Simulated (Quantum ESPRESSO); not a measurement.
# Infrared spectrum of CsCl from first principles

CsCl in the cubic space group Pm3̄m, with a = 3.965 Å. Zone-centre modes computed with LDA in Quantum ESPRESSO (a plane-wave cutoff of 653 eV and 6 × 6 × 6 k-points), at the computed lattice constants. Each line is drawn with a width of 4 cm⁻¹, chosen for the plot; the lines are those of transverse modes, and the longitudinal ones of polar modes lie higher.

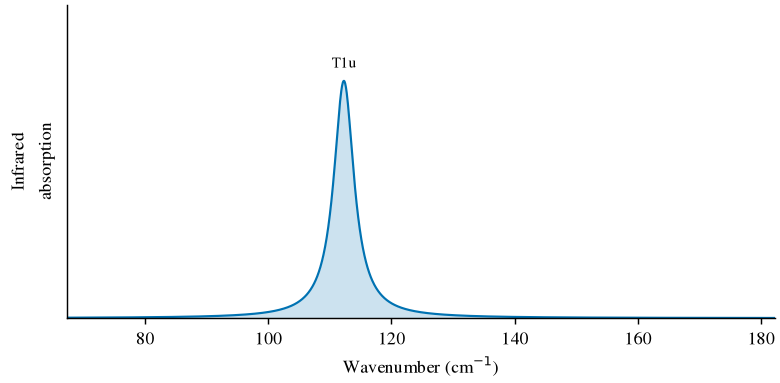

With two atoms in the primitive cell there are 3 optical modes. The two transverse ones lie at 112.3 cm⁻¹; the longitudinal one is lifted by its electric field.

Wall times in the study that this comes from, which may hold more runs than are used here (LDA, CsCl, 2 atoms, k-mesh 6×6×6, cutoff 48 Ry), on shared hosts:

| program | run | hardware | wall time |
| --- | --- | --- | --- |
| Quantum ESPRESSO's pw.x | SCF | 4 MPI ranks of Arm Neoverse V2 | 3 s |
| Quantum ESPRESSO's ph.x | phonons by linear response | 4 MPI ranks of Arm Neoverse V2 | 36 s |
| Quantum ESPRESSO's dynmat.x | zone-centre modes, IR and Raman | 1 thread of Arm Neoverse V2 | 0.47 s |

Each time is that of one step. Some steps read the files of earlier runs, which need not all be listed here.

[This study's Quantum ESPRESSO runs used version 7.5.]
